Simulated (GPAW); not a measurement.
The Se K edge of atom 1 in CuSe (P4/nmm), with 4 Cu at 2.41 Å (4-fold, site symmetry 4mm), was computed in 2 ways: excited-electron core hole (neutral cell) and no core hole. Program and functional: GPAW, LDA, Gaussian full width 2.33 eV up to 4 eV, rising linearly to 3.5 eV at 25 eV; cells of 4 and 16 atoms (the run without a hole in the smaller).

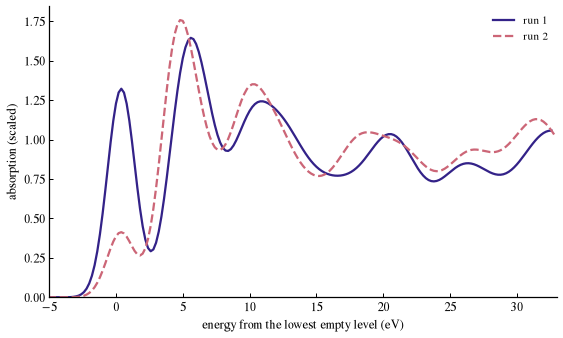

Each run is counted from its own lowest empty level or Fermi level and scaled to a mean of 1 over its first 20 eV.

**Question.** Which run is which?

Run 1: no core hole (area from −2 to 6 eV 7.0, main maxima 0.4 eV (1.32), 5.6 eV (1.64), 10.8 eV (1.24) and 20.6 eV (1.03)). Run 2: excited-electron core hole (neutral cell) (area from −2 to 6 eV 5.8, main maxima 0.4 eV (0.41), 4.8 eV (1.76), 10.2 eV (1.35) and 18.8 eV (1.05)). With each curve scaled to its own mean, the area from −2 to 6 eV with the hole is 5.8 against 7.0, and the centre of weight from −1 to 20 eV moves by +0.8 eV (first and strongest maxima below 20 eV: 0.4 eV (1.32), 5.6 eV (1.64) and 10.8 eV (1.24) without the hole, 0.4 eV (0.41), 4.8 eV (1.76), 10.2 eV (1.35) and 18.8 eV (1.05) with it): the near-edge weight falls against the higher-lying part.

Run times and hardware (GPAW, LDA, CuSe, cutoff 430 eV), all on 4 MPI ranks of Arm Neoverse N1, shared host:

| run | atoms | k-mesh | spectrum's k-mesh | empty bands | core hole | wall time |
| --- | --- | --- | --- | --- | --- | --- |
| SCF | 4 | 7×7×5 | – | – | – | 17 s |
| core-level spectrum | 4 | 9×9×6 | 6×6×4 | 49 | – | 64 s |
| core-level spectrum | 16 | 4×4×4 | 4×4×4 | 187 | XCH | 15 min |

[Hosts, paths, dates, database ids (printed as entryN), source tags and the programs' standing remarks are cut or masked in the printed files.]

[Lists of maxima count a maximum above −3 eV only where it reaches 4 % of the highest in the window and stands out from its surroundings by 2 % of it (1.5 % where it reaches 55 %); shoulders and weaker maxima are passed over, and of the rest the first, up to two pre-edge ones and the few strongest are named.]
